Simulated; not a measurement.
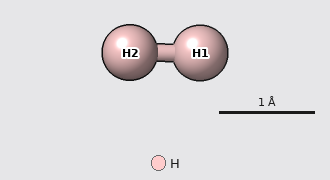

The input geometry (ball-and-stick view, seen at a tilt; atoms are numbered from 1 in the order of the input). Bond lengths as drawn: H–H 0.75 Å.

# H₂: geometry relaxation

The run: geometry relaxation of H₂. Method and program: RKS PBE0-D4/def2-TZVP.

Figures and captions count atoms from 1; the log counts them from 0 in places.

Input file:
```yaml
crystal:
  periodic: [false, false, false]
  atoms:
    - {symbol: H, position_ang: [1.463479, -1.561825, 1.033627]}
    - {symbol: H, position_ang: [1.800913, -2.191763, 1.257994]}
basis:
  gaussian: {orbitals: def2-TZVP}
hamiltonian: {xc: pbe0, dispersion: d4}
relax: {f_tol: 0.005, max_steps: 200}
```

Run on 8 threads of Arm Neoverse V1, 23 GiB of memory available, shared host.

Launch command:
```bash
dft run in.yaml --threads 8 --pin off --events-out ev --progress --plain --max-ram 19148MiB
```

Output:
```
Functional definition: PBE0
  name "PBE0"
  cite "Adamo & Barone, J. Chem. Phys. 110, 6158 (1999) doi:10.1063/1.478522"
  cite "Perdew, Burke & Ernzerhof, Phys. Rev. Lett. 77, 3865 (1996) doi:10.1103/PhysRevLett.77.3865"
  parent pbe
  parameter a = 0.25
  parameter kappa = 0.804
  parameter beta = 0.06672455060314922
  exchange = (1 - a)*pbe_x(kappa = kappa, mu = beta*pi^2/3) + a*exact_x
  correlation = pbe_c(beta = beta)
88 factors; their error is unknown
mean field evaluation 1: about -31.7050 eV, gradient 5.0e0 eV
mean field evaluation 2: about -31.7887 eV, gradient 7.3e-1 eV
mean field evaluation 4: about -31.7885 eV, gradient 5.9e-2 eV
mean field evaluation 8: about -31.7885 eV, gradient 1.7e-5 eV
mean field -31.78850095 eV, -1.1682058629 hartree, gradient 1.7e-5 eV, S^2 0.000000; 0 other end points of the search recorded, 0 dependent functions left out
the calculation of the forces begins
reference -31.78851683 eV, -1.1682064465 hartree; 1, 1 occupied and 11, 11 virtual orbitals, 88 factors
relax step   1: F+E_penalty+E_count = -31.79010850 eV  Δ(F+E_penalty+E_count) = +0.000e0 eV  max|allowed force component| = 8.724e-2 eV/Å  Δτ_max = 0.0000 Å  (15 SCF iters, accepted)
these checks for a lower state are left out or cut short: starts, cluster_reference, orbital_swaps, neighbouring_geometries, increment
88 factors; their error is unknown
mean field evaluation 16: about -31.7887 eV, gradient 8.2e-6 eV
mean field -31.78865268 eV, -1.1682114387 hartree, gradient 8.2e-6 eV, S^2 0.000000; 0 other end points of the search recorded, 0 dependent functions left out
the calculation of the forces begins
reference -31.78866854 eV, -1.1682120217 hartree; 1, 1 occupied and 11, 11 virtual orbitals, 88 factors
relax step   2: F+E_penalty+E_count = -31.79025923 eV  Δ(F+E_penalty+E_count) = -1.507e-4 eV  max|allowed force component| = 1.800e-3 eV/Å  Δτ_max = 0.0014 Å  (18 SCF iters, accepted)
88 factors; their error is unknown
mean field -31.78865268 eV, -1.1682114387 hartree, gradient 8.1e-6 eV, S^2 0.000000; 1 other end points of the search recorded, 0 dependent functions left out
the calculation of the forces begins
reference -31.78866854 eV, -1.1682120217 hartree; 1, 1 occupied and 11, 11 virtual orbitals, 88 factors
Total energy: -31.79027510 eV, -1.1682710616 hartree
Atom 0 at     1.464119    -1.563019     1.034052 Å, force     0.000964    -0.001800     0.000641 eV/Å
Atom 1 at     1.800273    -2.190569     1.257569 Å, force    -0.000964     0.001800    -0.000641 eV/Å
Dipole moment:    -0.000000     0.000000    -0.000000 e Å
```

Trajectory as extended XYZ (Å, eV, eV/Å), 2 frames, from step=1 to step=2:
```
2
Properties=species:S:1:pos:R:3:forces:R:3 step=1 energy=-31.79011
H     1.4635   -1.5618    1.0336    0.0467  -0.0872   0.0311
H     1.8009   -2.1918    1.2580   -0.0467   0.0872  -0.0311
2
Properties=species:S:1:pos:R:3:forces:R:3 step=2 energy=-31.79026
H     1.4641   -1.5630    1.0341    0.0010  -0.0018   0.0006
H     1.8003   -2.1906    1.2576   -0.0010   0.0018  -0.0006
```

Results in brief:

| quantity | value |
| --- | --- |
| outcome | converged |
| total energy | −31.7903 eV |
| mean-field energy | −31.7887 eV |
| dispersion energy | −0.0016 eV |
| SCF solution under orbital rotations | stable |
| largest force (length of the vector) at the end | 0.002 eV/Å |
| dipole moment | 0.00 D |
| peak memory | 0.65 GiB |

The PBE0-D4/def2-TZVP relaxation behind this (2 atoms in its input) took 0.15 s of wall time on 8 threads of Arm Neoverse V1. The machine was shared, so the time is rough. The program was a development build.
